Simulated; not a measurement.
# MnF₂: magnetic order against temperature

MnF₂ (space group P4₂/mnm, No. 136), with a = 4.874 Å and c = 3.311 Å. Classical Heisenberg spins (576 of them), simulated by Monte Carlo with exchange couplings computed with PBE with a Hubbard term (U − J = 4.0 eV on Mn, a chosen value on which the result depends).

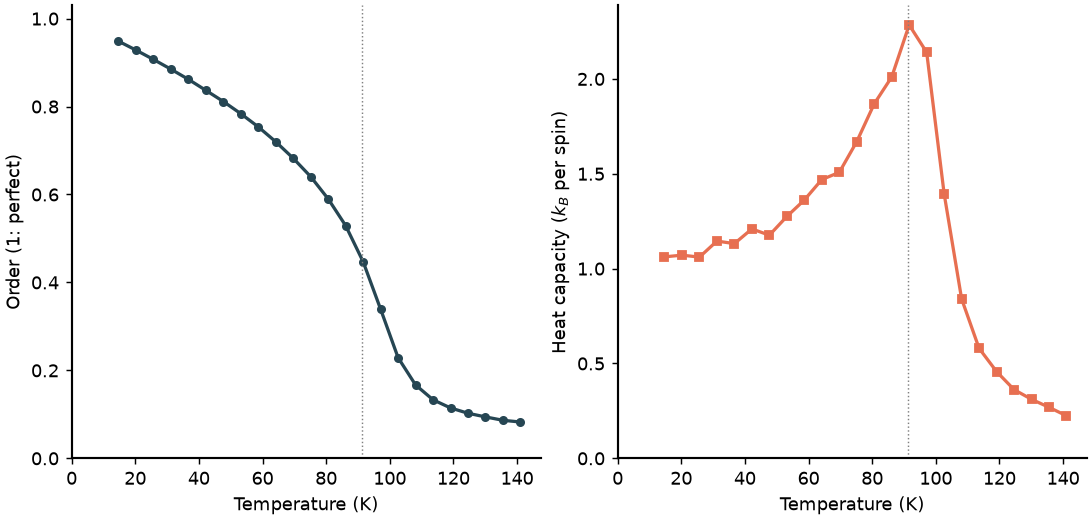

The heat capacity peaks near 91 K, where the antiferromagnetic order breaks down; the grid of temperatures makes this uncertain by some 6 K. Mean-field theory with the same couplings puts the transition at 124 K, about 40 % higher, because it leaves out the fluctuations of neighbouring spins. The measured transition lies at 67 K. Above the peak a little order remains because the simulated piece of crystal is finite, and the scatter of the points is statistical. Towards low temperature the heat capacity tends to one k_B per spin, not to zero: the spins are classical vectors.

Cost of the run (SCF, exchange couplings and bands, from a saved state, PBE+U, spin-polarised, MnF2, 6 atoms, k-mesh 6×6×10, cutoff 420 eV): 2 min of wall time on 4 threads of Intel Xeon 6975P-C (Granite Rapids), shared host. The earlier runs whose files it reads are not counted.
